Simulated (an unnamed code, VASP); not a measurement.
# Cross-check of SbAs between VASP and the unnamed code

Wanted: the spread between two codes on one cell, functional and k mesh. The cell comes out of the VASP series on this material, whose earlier steps may have relaxed, scaled or displaced it; both programs get it as it stands.

Method: plane waves, with VASP 6.6.1 beside it; relaxation of cell and atoms at HSE06, in the unnamed code.

## Step 1: The structure

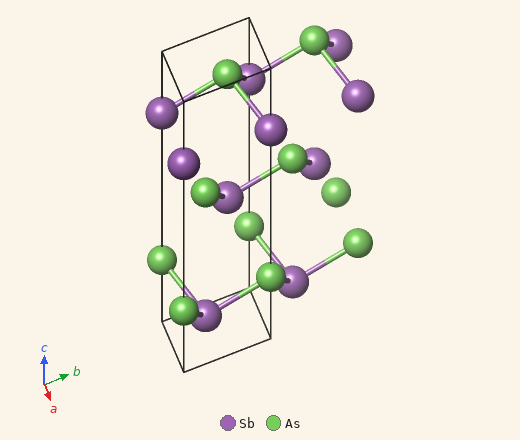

The starting structure, seen from a free direction (antimony purple, arsenic green). 1×2×1 cells are drawn. This picture shows the conventional cell, with its axes. Bonds to atoms that aren't drawn are left out. Some periodic images of atoms are drawn too.

Structure file:

```cif
data_structure
_symmetry_space_group_name_H-M 'R3m:H'
_symmetry_Int_Tables_number 160
_cell_length_a 4.0767
_cell_length_b 4.0767
_cell_length_c 10.6945
_cell_angle_alpha 90.000
_cell_angle_beta 90.000
_cell_angle_gamma 120.000
_cell_volume 153.92
loop_
_atom_site_label
_atom_site_type_symbol
_atom_site_symmetry_multiplicity
_atom_site_Wyckoff_symbol
_atom_site_fract_x
_atom_site_fract_y
_atom_site_fract_z
_atom_site_occupancy
Sb1 Sb 3 a 0.66667 0.33333 0.10522 1
As1 As 3 a 0.00000 0.00000 0.22812 1
```

## Step 2: unnamed code: relaxation of cell and atoms, HSE06

The unnamed code runs on its default PAW (the set named soft_2) files.

The relaxed volume is the usual yardstick between codes: its relative difference is about their pressure difference at one cell divided by the bulk modulus.

Contents of input.yaml:

```yaml
crystal:
  lattice:
    - [2.0383454503, 1.1768392944, 3.5648260425]
    - [-2.0383454503, 1.1768392944, 3.5648260425]
    - [0.0, -2.3536785888, 3.5648260425]
  atoms:
    - { symbol: Sb, position: [0.7718840144, 0.7718840144, 0.7718840144] }
    - { symbol: As, position: [0.2281179856, 0.2281179856, 0.2281179856] }
hamiltonian:
  xc: { exchange: pbe, correlation: pbe, exx: { coeff: 0.25, omega: 0.2 } }
  pseudopotentials: { kind: paw }
kpoints:
  mp_grid: { grid: [4, 4, 4] }
scf:
  occupations: { method: gaussian, width: 0.03 }
relax:
  f_tol: 0.01
  max_steps: 60
  cell: { stress_tol: 0.05 }
output:
  forces: true
  stress: true
```

On the command line:

```bash
$ dft run input.yaml --threads 4 --pin off --max-ram 9216MiB --backend cpu --events-out ev --progress --plain --runs-dir out
```

Numbers of over 12 decimals in the logs are rounded to 6 here.

The log of the run:

```text
Engine: dft, aarch64-unknown-linux-gnu
Pseudopotentials: kind: paw
Pseudopotential: Sb, paw, valence charge 15, recommended cutoff 420 eV (normal), Sb.paw
Pseudopotential: As, paw, valence charge 15, recommended cutoff 420 eV (normal), As.paw
Functional definition: unnamed
  parameter a_1 = 0.25
  parameter omega_1 = 0.2/angstrom
  exchange = pbe_x + (-a_1)*pbe_x_sr(omega_1) + a_1*exact_x_sr(omega_1)
  correlation = pbe_c
Crystal: 2 atoms, lattice volume = 51.308 Å³
Basis set: ecut = 420 eV, 983 PW (Γ), exchange–correlation on 60×60×60 points (8 copies of the dense FFT grid, shifted against one another)
Bands: 19, of which v1, the nominal top of the filled ones, is band 15 counted from 1 (14 counted from 0)
Symmetry: 6 space group operations
Space group: R3m (ITA 160), of the structure as read, at distance tolerance 3.7e-5 Å
k-points: 13 of 64 (time reversal used)
Non-local potential: Sb, projectors of the file, l = 0: 2, l = 1: 2, l = 2: 2, l = 3: 2
Non-local potential: As, projectors of the file, l = 0: 2, l = 1: 2, l = 2: 3, l = 3: 1
PAW form: soft (Blöchl's): semilocal exchange-correlation on the pseudo side does not see the compensation charge
PAW frozen core: Sb, regenerated for the run's functional, and the local potential with it (the file was generated under x = pbe(κ = 0.804, μ = 0.219515), c = pbe(β = 0.066725))
PAW frozen core: As, regenerated for the run's functional, and the local potential with it (the file was generated under x = pbe(κ = 0.804, μ = 0.219515), c = pbe(β = 0.066725))
PAW one-centre angular grid: Sb, 590 points (default); XC on 64 Gauss nodes
PAW one-centre angular grid: As, 590 points (default); XC on 64 Gauss nodes
Initial density: superposition of atomic densities (neutral atoms: chi_scale 0, normalization atom), corrected by the library's trained network
Initial wavefunctions: pseudopotential atomic-orbital guess
Functional: x = pbe(κ = 0.804, μ = 0.219515), c = pbe(β = 0.066725), warm-up for x = pbe(κ = 0.804, μ = 0.219515) + 0.25 (exact − pbe) at short range (hse, ω = 0.2 Å⁻¹), c = pbe(β = 0.066725)
SCF iter   1: F=—  HF=-11340.716099 eV  |F-HF|=—  |Δ(HF+E_count)|=         —  Δρ=3.01e-3  dr2=7.98e-3  ethr=1.77e-3  ⟨swp⟩=7.2  Hψ=975  notcnv=0
preconditioner: auto → none  [insulator: Δε(μ)=0.337 eV  Ē_g=9.459 eV  σ=0.030 eV  W_gap=1.00  n_scr=14 (ndim 8)  ℏωp=16.4 eV  f_vac=0.003  D(μ)=0.00/eV (n_scr^D=0)]
SCF iter   2: F=—  HF=-11340.714728 eV  |F-HF|=—  |Δ(HF+E_count)|=   1.37e-3  Δρ=1.30e-3  dr2=1.08e-3  ethr=2.66e-5  ⟨swp⟩=3.4  Hψ=632  notcnv=0  defer=1
SCF iter   3: F=—  HF=-11340.714731 eV  |F-HF|=—  |Δ(HF+E_count)|=   3.44e-6  Δρ=4.61e-4  dr2=1.39e-4  ethr=3.60e-6  ⟨swp⟩=2.7  Hψ=469  notcnv=0
iter 4 solved again at ethr=8.58e-9 eV; its pass at ethr=4.63e-7 eV (dr2=2.57e-6 eV) is discarded
SCF iter   4: F=—  HF=-11340.714757 eV  |F-HF|=—  |Δ(HF+E_count)|=   2.58e-5  Δρ=9.67e-5  dr2=2.59e-6  ethr=8.58e-9  ⟨swp⟩=3.2  Hψ=1128  notcnv=0
SCF iter   5: F=—  HF=-11340.714756 eV  |F-HF|=—  |Δ(HF+E_count)|=   8.63e-7  Δρ=4.42e-5  dr2=5.38e-7  ethr=8.58e-9  ⟨swp⟩=4.0  Hψ=636  notcnv=0
SCF iter   6: F=—  HF=-11340.714757 eV  |F-HF|=—  |Δ(HF+E_count)|=   7.74e-7  Δρ=7.72e-6  dr2=2.88e-8  ethr=1.79e-9  ⟨swp⟩=3.0  Hψ=564  notcnv=0
SCF iter   7: F=—  HF=-11340.714757 eV  |F-HF|=—  |Δ(HF+E_count)|=   7.91e-9  Δρ=2.71e-6  dr2=2.14e-9  ethr=9.60e-11  ⟨swp⟩=4.0  Hψ=666  notcnv=0
SCF iter   8: F=—  HF=-11340.714757 eV  |F-HF|=—  |Δ(HF+E_count)|=  8.08e-10  Δρ=5.72e-7  dr2=1.12e-10  ethr=7.15e-12  ⟨swp⟩=4.0  Hψ=654  notcnv=0
SCF iter   9: F=-11340.714757 eV  HF=-11340.714757 eV  |F-HF|=0.00e0  |Δ(HF+E_count)|=  6.91e-11  Δρ=1.20e-7  dr2=6.11e-12  ethr=1.00e-12  ⟨swp⟩=3.0  Hψ=571  notcnv=0
SCF 1 converged in 9 iterations: F = -11340.714757 eV  dr2 = 6.11e-12
  greatest PAW one-centre occupation: 0.999 electrons in one spin orbital (limit 2), on the As atom at site 1 (counted from 0), in its partial waves of l = 2
Initial density: handed on by an earlier stage of this run
Initial wavefunctions: those handed on with the density
Functional: x = pbe(κ = 0.804, μ = 0.219515) + 0.25 (exact − pbe) at short range (hse, ω = 0.2 Å⁻¹), c = pbe(β = 0.066725)
Exchange kernel: α = 0.2500, screened, ω = 0.2000 Å⁻¹, Wigner–Seitz truncation, v(0) = 1109.5659 eV·Å³, q-mesh 4×4×4, nearest image of the exchange supercell L = 16.31 Å, pair-density grid 18×18×18, without the augmentation charges, whose exchange is taken in its separable form by FFT convolution over the k-point mesh (sized by the pseudopotential files, 24×24×24 at the most), smooth part of the exact exchange by density-matrix convolution
Frozen-core exchange: fock
iter 1 solved again at ethr=1.92e-5 eV; its pass at ethr=1.00e-1 eV (dr2=5.77e-3 eV) is discarded
SCF iter   1: F=—  HF=-11346.052738 eV  |F-HF|=—  |Δ(HF+E_count)|=         —  Δρ=5.50e-3  dr2=7.32e-3  ethr=1.92e-5  ⟨swp⟩=4.5  Hψ=1466  notcnv=0
preconditioner: auto → none  [insulator: Δε(μ)=0.280 eV  Ē_g=10.653 eV  σ=0.030 eV  W_gap=1.00  n_scr=14 (ndim 8)  ℏωp=16.4 eV  f_vac=0.001  D(μ)=0.00/eV (n_scr^D=0)]
SCF iter   2: F=—  HF=-11346.045247 eV  |F-HF|=—  |Δ(HF+E_count)|=   7.49e-3  Δρ=2.31e-3  dr2=1.93e-3  ethr=1.92e-5  ⟨swp⟩=3.4  Hψ=624  notcnv=0
[...]
Frozen-core exchange: fock
SCF iter   1: F=—  HF=-11346.051994 eV  |F-HF|=—  |Δ(HF+E_count)|=         —  Δρ=1.08e-6  dr2=4.80e-10  ethr=4.53e-10  ⟨swp⟩=6.8  Hψ=650  notcnv=0
SCF iter   2: F=—  HF=-11346.051994 eV  |F-HF|=—  |Δ(HF+E_count)|=  4.75e-10  Δρ=7.23e-7  dr2=1.57e-10  ethr=1.39e-12  ⟨swp⟩=4.0  Hψ=744  notcnv=0
SCF iter   3: F=—  HF=-11346.051994 eV  |F-HF|=—  |Δ(HF+E_count)|=  7.28e-12  Δρ=3.14e-7  dr2=2.54e-11  ethr=1.00e-12  ⟨swp⟩=2.5  Hψ=451  notcnv=0
SCF iter   4: F=-11346.051994 eV  HF=-11346.051994 eV  |F-HF|=3.64e-12  |Δ(HF+E_count)|=  3.64e-12  Δρ=5.66e-8  dr2=8.81e-13  ethr=1.00e-12  ⟨swp⟩=2.0  Hψ=442  notcnv=0
SCF 4 converged in 4 iterations: F = -11346.051994 eV  dr2 = 8.81e-13
  Residual-converged pass: ⟨swp⟩=4.5  Hψ=835  notcnv=0  max |occ|·‖R‖ = 9.8e-9 eV (tolerance 1.0e-8 eV)  dr2=9.10e-13  dr2_onsite=3.34e-13  max |Δocc| = 4.4e-20
hybrid outer 3: dexx = +4.452e-10 eV, tail = 9.29e-12 eV, Δε = 4.56e-5 eV (about 1.70e-6 eV left of the loop's levels), ΔF = 2.32e-4 eV/Å (tail 3.17e-5)
relax step   1: F+E_penalty+E_count = -11346.05199392 eV  Δ(F+E_penalty+E_count) = +0.000e0 eV  max|allowed force component| = 6.235e-2 eV/Å  Δτ_max = 0.0000 Å  P = +0.731 GPa  Ω = 51.308 Å³  (27 SCF iters, accepted)
[...]
relax step   2: F+E_penalty+E_count = -11346.05133878 eV  Δ(F+E_penalty+E_count) = +6.551e-4 eV  max|allowed force component| = 5.374e-2 eV/Å  Δτ_max = 0.0004 Å  P = -0.799 GPa  Ω = 52.464 Å³  energy of the carried Pulay correction = -2.959e-4 eV  (19 SCF iters, rejected (line search))
[...]
relax step   3: F+E_penalty+E_count = -11346.05306341 eV  Δ(F+E_penalty+E_count) = -1.069e-3 eV  max|allowed force component| = 1.157e-2 eV/Å  Δτ_max = 0.0015 Å  P = +0.049 GPa  Ω = 51.775 Å³  energy of the carried Pulay correction = -1.205e-4 eV  (18 SCF iters, accepted)
[...]
relax step   4: F+E_penalty+E_count = -11346.05303846 eV  Δ(F+E_penalty+E_count) = +2.495e-5 eV  max|allowed force component| = 1.369e-2 eV/Å  Δτ_max = 0.0026 Å  P = -0.019 GPa  Ω = 51.889 Å³  energy of the carried Pulay correction = -1.496e-4 eV  (17 SCF iters, accepted)
[...]
relax step   5: F+E_penalty+E_count = -11346.05307175 eV  Δ(F+E_penalty+E_count) = -3.329e-5 eV  max|allowed force component| = 7.215e-5 eV/Å  Δτ_max = 0.0011 Å  P = -0.001 GPa  Ω = 51.857 Å³  energy of the carried Pulay correction = -1.413e-4 eV  (15 SCF iters, accepted)
[...]
relax step   6: F+E_penalty+E_count = -11346.05319368 eV  Δ(F+E_penalty+E_count) = -1.219e-4 eV  max|allowed force component| = 5.517e-5 eV/Å  Δτ_max = 0.0000 Å  P = -0.002 GPa  Ω = 51.857 Å³  stress off target by 7.09e-3 GPa  SCF on the basis re-selected at this cell (its energy is not comparable with the rows above)  (8 SCF iters)
basis re-selected at this cell: Δ(F+E_penalty+E_count) = -1.219e-4 eV, ΔP = -0.001 GPa vs the last step (what re-selecting the basis moved, of the pressure what is left beyond the Pulay correction that the steps carried, after the strain that the cell walked since its last selection, with what the two solves' SCF thresholds leave and, on support functions, any second-order correction that the steps lacked; it is no m [...]
hybrid SCF converged: 2 outer / 8 inner (+0 warm-up), last move |dexx| = 7.65e-12 eV, tail = 7.69e-12 eV
Stability not checked: this state was not tested for a lower state beside it, because the functional holds exact exchange (a hybrid, or Hartree-Fock), whose exchange loop this test does not read (fock_operator; see scf.lower_state_search)
Free energy (F): -11346.053194 eV
Frozen-core exchange: fock
Harris-Foulkes:  -11346.053194 eV  (|F-HF|=1.82e-12)
Internal energy: -11346.053194 eV  (E = F + TS)
E sigma→0 (E₀):  -11346.053194 eV
Fermi energy:    9.915639 eV
--- Per-component energies (eV) ---
  E_band       = -479.935480
  E_kinetic    = 307.622017
  E_local      = -3307.556729  (includes V_loc(G=0)·N_el)
  E_nonlocal   = -309.812735
  E_hartree    = 1670.507906
  E_xc         = -174.888358
  E_vxc        = -141.024417  (∫ρ·V_xc dr)
  E_exx        = -101.932996  (= α·E_x^exact, valence–valence)
  E_paw        = -6355.006267  (= ΣΔE_a)
  E_vpaw       = -166.313423  (= ΣTr[D̂ρ^β])
  E_aug_tail   = 0.000007  (compensation charges beyond the density's cutoff)
  E_ewald      = -3074.251830
  E_core_change = -0.734209  (= ΣΔE_core)
  E_smearing   = -0.000000  (= −TS)
  E_closure    = -0.000000  (closes the sum)
  Σ components = -11346.053194   (vs F -11346.053194, Δ=1.82e-12)
--- Forces (eV/Å), atoms counted from 1 ---
  atom   1  Sb    -0.00000000     0.00000000    -0.00005462
  atom   2  As     0.00000000    -0.00000000     0.00005572
  max |Σ_I F_I| component: 1.10e-6 eV/Å
--- Stress (GPa, compression-positive) ---
       -0.006814       0.000000      -0.000000
        0.000000      -0.006814      -0.000000
       -0.000000       0.000000       0.007090
  P = ⅓ Tr σ = -0.0022 GPa (-0.022 kbar)
--- Band table (eV; the first three rows and the last of 13) ---
  k-point 0: bands = [... 11 lower, 4.4388, 7.7758, 7.7758, 7.8288, 12.4040, 13.5755]
  k-point 1: bands = [... 11 lower, 1.8299, 7.5161, 7.6341, 8.8094, 11.7341, 12.3446]
  k-point 2: bands = [... 11 lower, -0.9964, 7.3182, 7.6339, 9.7807, 10.0506, 11.1565]
  k-point 12: bands = [... 11 lower, -0.1131, 8.1153, 8.1153, 9.3929, 10.8676, 10.8676]
  guard bands above this table: 2 of the run's 19 bands. The solve was not asked for them (output.publish_guard_bands: true or output.eigenvalues: true publishes all)
--- Relaxed structure (5 steps of the walk, 4 accepted, 1 SCFs on fresh bases) ---
  F+E_penalty+E_count = -11346.05319368 eV   max|allowed force component| = 5.517e-5 eV/Å   (the final SCF, on the basis selected at the relaxed cell)
  cell:  # Å, volume = 51.8567 Å³
    - [2.044434, 1.180355, 3.581523]
    - [-2.044434, 1.180355, 3.581523]
    - [-1.0119774126789997e-18, -2.360709, 3.581523]
  atoms:
    - { symbol: Sb, position: [0.771874, 0.771874, 0.771874] }
    - { symbol: As, position: [0.228128, 0.228128, 0.228128] }
```

The job ended after 39 s (4 threads of Arm Neoverse V2, shared host; peak memory 0.86 GiB; 2.4 min of CPU time).

(Part 1 of 2 ends here.)

[Lines on the potential files, build, host, timing and source positions are cut from VASP's logs without a mark.]

[Logs are printed without paths, hosts, clocks, repeated set-up lines and the standing remarks that a program may print on its own settings, such as how far it seeks lower states.]

[Hosts, paths, dates, database ids (printed as entryN), source tags and the programs' standing remarks are cut or masked in the printed files.]
